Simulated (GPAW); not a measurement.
## A GW run on HgS (Cinnabar) in GPAW, with inputs changed

A base run on HgS (Cinnabar), then changed inputs.

Program: GPAW 26.7.0. Level of theory: PBE and many-body steps on it, plane waves. Results are calculated unless marked as measured.

## Step 1: The structure

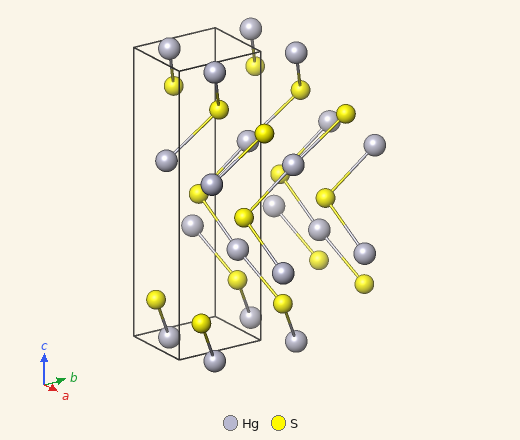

The cell as given, slightly off an axis (mercury light grey, sulfur yellow). 2×2×1 cells are drawn. Some periodic images of atoms are drawn too.

Structure file:

```xyz
6
Lattice="4.1450 0.0000 0.0000 -2.0725 3.5897 0.0000 0.0000 0.0000 9.4960" Properties=species:S:1:pos:R:3 pbc="T T T"
Hg    2.9836    0.0000    6.3307
Hg   -1.4918    2.5838    3.1653
Hg    0.5807    1.0058    0.0000
S     2.0265    0.0000    1.5827
S    -1.0132    1.7550    7.9133
S     1.0593    1.8347    4.7480
```

The cell and positions come from the Crystallography Open Database and are kept as given unless a step says otherwise. Spin-orbit coupling is left out unless a step names it.

## Step 2: Base

This step: GPAW 26.7.0; G0W0 on PBE, plane waves, PAW.

Now the one-shot GW correction: screening in the RPA, then the self-energy of the levels asked for.

The input, run.py:

```python
import json
import numpy as np
from gpaw.mpi import world
from gpaw.response.g0w0 import G0W0

gw = G0W0('full.gpw',
    filename='gw',
    kpts=[0],
    bands=(34, 38),
    ecut=50,
    nbands=113,
    integrate_gamma='WS',
    ppa=True)
gw.calculate()
res = {mode: {k: v for k, v in r.items() if k != 'sigma_eskwn'}
       for mode, r in gw.all_results.items()}

if world.rank == 0:
    with open('result.json', 'w') as f:
        json.dump(res, f, default=lambda x: x.tolist())
```

Command:

```
mpirun -n 4 gpaw python run.py
```

Numbers of over 12 decimals in the logs are rounded to 6 here.

Log:

```text
Using integrator: PointIntegrator
FrequencyGridDescriptor(from 0.000+0.000j to 0.000+27.211j eV, 2 points)
Nonperiodic BCs:  [False False False]
Using integrator: PointIntegrator
FrequencyGridDescriptor(from 0.000+0.000j to 0.000+27.211j eV, 2 points)
Nonperiodic BCs:  [False False False]
  ___  _ _ _
 |   || | | |
 | | || | | |
 |__ ||_____|
 |___|

BZ k-points: Symmetries present (total): 2

  [... matrices ...]
18 k-points: 3 x 3 x 2 Monkhorst-Pack grid + [0.000000,0.000000,1/4]
8 k-points in the irreducible part of the Brillouin zone
       k-points in crystal coordinates                weights
   0:     0.00000000    0.00000000    0.00000000          1/18
   1:     0.00000000    0.00000000    0.50000000          1/18
   2:     0.33333333   -0.33333333    0.00000000          2/18
   3:     0.33333333   -0.33333333    0.50000000          2/18
   4:     0.33333333    0.00000000    0.00000000          4/18
   5:     0.33333333    0.00000000    0.50000000          4/18
   6:     0.33333333    0.33333333    0.00000000          2/18
   7:     0.33333333    0.33333333    0.50000000          2/18

Distributing spins, k-points and bands (1 x 1 x 4) over 4 processes
Number of blocks: 1

Quasi particle states:
k-points (IBZ indices): [0]
Band range: (34, 38)
  [... matrices ...]
Computational parameters:
Plane wave cut-off: 50 eV
Number of bands: 113
Coulomb cutoff: None
Broadening: 0.1 eV

fxc modes: GW
Kernel: RPA
Using Godby-Needs plasmon-pole approximation:
  Fitting energy: i*E0, E0 = 1.000 Hartree
Summing all q:

Calculating screened Coulomb potential
No Coulomb truncation
FrequencyGridDescriptor(from 0.000+0.000j to 0.000+27.211j eV, 2 points)
Removing empty qpoint cache files...

Calculating chi0 body with:
    Ground state adapter containing:
    Number of spins: 1
    Number of kpoints: 18
    Number of irreducible kpoints: 8
    Number of completely occupied states: 36
    Number of partially occupied states: 36
    Occupied states memory: 11.6279296875 M / cpu

    Linear response parametrization:
    q_c: [0.0, 0.0, 0.0]
    Number of frequency points: 2
    Planewave cutoff: 50.0
    Number of bands: 113
    Number of planewaves: 113
    Broadening (eta): 1e-06
    comm.size: 4
    kncomm.size: 4
    blockcomm.size: 1

    Memory estimate of potentially large arrays:
        chi0_wGG: 0.389679 M / cpu
Integrating chi0 body.

Symmetries of q_c:
    Direct symmetries (Uq -> q): 2
    Indirect symmetries (TUq -> q): 2
In total 4 allowed symmetries.

  [... matrices ...]
8 groups of equivalent kpoints. 55.555556% reduction.

Integral kind: response function
Integrating chi0 head and wings.

Symmetries of q_c:
    Direct symmetries (Uq -> q): 2
    Indirect symmetries (TUq -> q): 2
In total 4 allowed symmetries.

  [... matrices ...]
8 groups of equivalent kpoints. 55.555556% reduction.

Integral kind: response function wings

Calculating chi0 body with:
    Ground state adapter containing:
    Number of spins: 1
    Number of kpoints: 18
    Number of irreducible kpoints: 8
    Number of completely occupied states: 36
    Number of partially occupied states: 36
    Occupied states memory: 11.6279296875 M / cpu

[... the further q-points ...]

Results:
f:      Occupation numbers
eps:     KS-eigenvalues [eV]
vxc:     KS vxc [eV]
exx:     Exact exchange [eV]
sigma:   Self-energies [eV]
dsigma:  Self-energy derivatives
Z:       Renormalization factors
qp:      QP-energies [eV]

k-point 0 (0): (0.000, 0.000, 0.000)                GW
band       f     eps     vxc     exx   sigma  dsigma       Z      qp
                                                                   GW
  34   1.000   4.734 -17.884 -20.786   2.887  -0.274   0.785   4.723
  35   1.000   4.734 -17.884 -20.786   2.887  -0.274   0.785   4.723
  36   0.000   6.205 -18.389 -15.208  -2.154  -0.244   0.804   7.030
  37   0.000   8.138 -13.668  -9.554  -3.251  -0.231   0.812   8.838
```

Elapsed: 36 s, on 4 MPI ranks of Arm Neoverse V1, shared host; peak memory 1.3 GiB.

This step gave:

| Property | Result |
| --- | --- |
| G0W0 gap on the points computed | 2.307 eV |
| least direct G0W0 gap on the computed points | 2.307 eV |
| Z at the valence top | 0.7847 |
| Z at the conduction bottom | 0.8037 |
| starting gap on the mesh | 1.470 eV |
| k of the valence top | 0, 0, 0 |
| k of the conduction bottom | 0, 0, 0 |

The gap on the mesh goes from 1.47 eV to 2.31 eV, a correction of +0.84 eV.

## Step 3: Low response cutoff

Edit run.py of step 2 so:

```diff
@@ -9,3 +9,3 @@
     bands=(34, 38),
-    ecut=50,
+    ecut=30,
     nbands=113,
```

Command:

```
mpirun -n 4 gpaw python run.py
```

Log:

```text
Using integrator: PointIntegrator
FrequencyGridDescriptor(from 0.000+0.000j to 0.000+27.211j eV, 2 points)
Nonperiodic BCs:  [False False False]
Using integrator: PointIntegrator
FrequencyGridDescriptor(from 0.000+0.000j to 0.000+27.211j eV, 2 points)
Nonperiodic BCs:  [False False False]
  ___  _ _ _
 |   || | | |
 | | || | | |
 |__ ||_____|
 |___|

BZ k-points: Symmetries present (total): 2

  [... matrices ...]
18 k-points: 3 x 3 x 2 Monkhorst-Pack grid + [0.000000,0.000000,1/4]
8 k-points in the irreducible part of the Brillouin zone
       k-points in crystal coordinates                weights
   0:     0.00000000    0.00000000    0.00000000          1/18
   1:     0.00000000    0.00000000    0.50000000          1/18
   2:     0.33333333   -0.33333333    0.00000000          2/18
[...]
6:     0.33333333    0.33333333    0.00000000          2/18
   7:     0.33333333    0.33333333    0.50000000          2/18

Distributing spins, k-points and bands (1 x 1 x 4) over 4 processes
Number of blocks: 1

Quasi particle states:
k-points (IBZ indices): [0]
Band range: (34, 38)
  [... matrices ...]
Computational parameters:
Plane wave cut-off: 30 eV
Number of bands: 113
Coulomb cutoff: None
Broadening: 0.1 eV

fxc modes: GW
Kernel: RPA
Using Godby-Needs plasmon-pole approximation:
  Fitting energy: i*E0, E0 = 1.000 Hartree
Summing all q:

Calculating screened Coulomb potential
No Coulomb truncation
FrequencyGridDescriptor(from 0.000+0.000j to 0.000+27.211j eV, 2 points)
Removing empty qpoint cache files...

Calculating chi0 body with:
    Ground state adapter containing:
    Number of spins: 1
    Number of kpoints: 18
    Number of irreducible kpoints: 8
    Number of completely occupied states: 36
    Number of partially occupied states: 36
    Occupied states memory: 11.6279296875 M / cpu

    Linear response parametrization:
    q_c: [0.0, 0.0, 0.0]
    Number of frequency points: 2
    Planewave cutoff: 30.0
    Number of bands: 113
    Number of planewaves: 51
    Broadening (eta): 1e-06
    comm.size: 4
    kncomm.size: 4
    blockcomm.size: 1

    Memory estimate of potentially large arrays:
        chi0_wGG: 0.079376 M / cpu
Integrating chi0 body.

Symmetries of q_c:
    Direct symmetries (Uq -> q): 2
    Indirect symmetries (TUq -> q): 2
In total 4 allowed symmetries.

  [... matrices ...]
8 groups of equivalent kpoints. 55.555556% reduction.

Integral kind: response function
Integrating chi0 head and wings.

Symmetries of q_c:
    Direct symmetries (Uq -> q): 2
    Indirect symmetries (TUq -> q): 2
In total 4 allowed symmetries.

  [... matrices ...]
8 groups of equivalent kpoints. 55.555556% reduction.

Integral kind: response function wings

Calculating chi0 body with:
    Ground state adapter containing:
    Number of spins: 1
    Number of kpoints: 18
    Number of irreducible kpoints: 8
    Number of completely occupied states: 36
    Number of partially occupied states: 36
    Occupied states memory: 11.6279296875 M / cpu

[... the further q-points ...]

Results:
f:      Occupation numbers
eps:     KS-eigenvalues [eV]
vxc:     KS vxc [eV]
exx:     Exact exchange [eV]
sigma:   Self-energies [eV]
dsigma:  Self-energy derivatives
Z:       Renormalization factors
qp:      QP-energies [eV]

k-point 0 (0): (0.000, 0.000, 0.000)                GW
band       f     eps     vxc     exx   sigma  dsigma       Z      qp
                                                                   GW
  34   1.000   4.734 -17.884 -20.786   2.935  -0.262   0.793   4.761
  35   1.000   4.734 -17.884 -20.786   2.935  -0.262   0.793   4.761
  36   0.000   6.205 -18.389 -15.208  -2.224  -0.234   0.811   6.980
  37   0.000   8.138 -13.668  -9.554  -3.307  -0.227   0.815   8.795
```

The job ended after 35 s (4 MPI ranks; peak memory 1.4 GiB; 2.3 min of CPU time).

This step gave:

```
G0W0 gap on the points computed              : 2.219 eV
least direct G0W0 gap on the computed points : 2.219 eV
Z at the valence top                         : 0.7925
Z at the conduction bottom                   : 0.8106
starting gap on the mesh                     : 1.470 eV
k of the valence top                         : 0, 0, 0
k of the conduction bottom                   : 0, 0, 0
```

## Step 4: Wider window of levels

Edit run.py of step 3 so:

```diff
@@ -8,4 +8,4 @@
     kpts=[0],
-    bands=(34, 38),
-    ecut=30,
+    bands=(30, 40),
+    ecut=50,
     nbands=113,
```

Command:

```
mpirun -n 4 gpaw python run.py
```

Log:

```text
Using integrator: PointIntegrator
FrequencyGridDescriptor(from 0.000+0.000j to 0.000+27.211j eV, 2 points)
Nonperiodic BCs:  [False False False]
Using integrator: PointIntegrator
FrequencyGridDescriptor(from 0.000+0.000j to 0.000+27.211j eV, 2 points)
Nonperiodic BCs:  [False False False]
  ___  _ _ _
 |   || | | |
 | | || | | |
 |__ ||_____|
 |___|

BZ k-points: Symmetries present (total): 2

  [... matrices ...]
18 k-points: 3 x 3 x 2 Monkhorst-Pack grid + [0.000000,0.000000,1/4]
8 k-points in the irreducible part of the Brillouin zone
[...]
sigma:   Self-energies [eV]
dsigma:  Self-energy derivatives
Z:       Renormalization factors
qp:      QP-energies [eV]

k-point 0 (0): (0.000, 0.000, 0.000)                GW
band       f     eps     vxc     exx   sigma  dsigma       Z      qp
                                                                   GW
  30   1.000   3.342 -15.440 -18.363   2.829  -0.284   0.779   3.269
  31   1.000   3.342 -15.440 -18.363   2.829  -0.284   0.779   3.269
  32   1.000   3.440 -16.173 -18.189   2.097  -0.260   0.794   3.504
[...]
38   0.000   8.138 -13.668  -9.554  -3.251  -0.231   0.812   8.838
  39   0.000   9.748 -14.698  -9.582  -3.666  -0.239   0.807  10.918
```

Elapsed: 39 s, on 4 MPI ranks; peak memory 1.4 GiB; 2.6 min of CPU time.

Numbers from this step:

```
G0W0 gap on the points computed              : 2.307 eV
least direct G0W0 gap on the computed points : 2.307 eV
starting gap on the mesh                     : 1.470 eV
k of the valence top                         : 0, 0, 0
k of the conduction bottom                   : 0, 0, 0
```

Against G0W0 in GPAW (3×3×2 mesh, 113 bands, screening to 50 eV, Godby-Needs plasmon pole), the gap moves by +0.000 eV.

(Continued in part 2 of 2.)

[Paths, hosts, dates, memory and timing lines, banners, echoed tables and standing remarks are left out of the program output.]

[Logs are printed without paths, hosts, clocks, repeated set-up lines and the standing remarks that a program may print on its own settings, such as how far it seeks lower states.]

[Runs of the session that timed out or met a known fault of the program may be left out.]

[Hosts, paths, dates, database ids (printed as entryN), source tags and the programs' standing remarks are cut or masked in the printed files.]
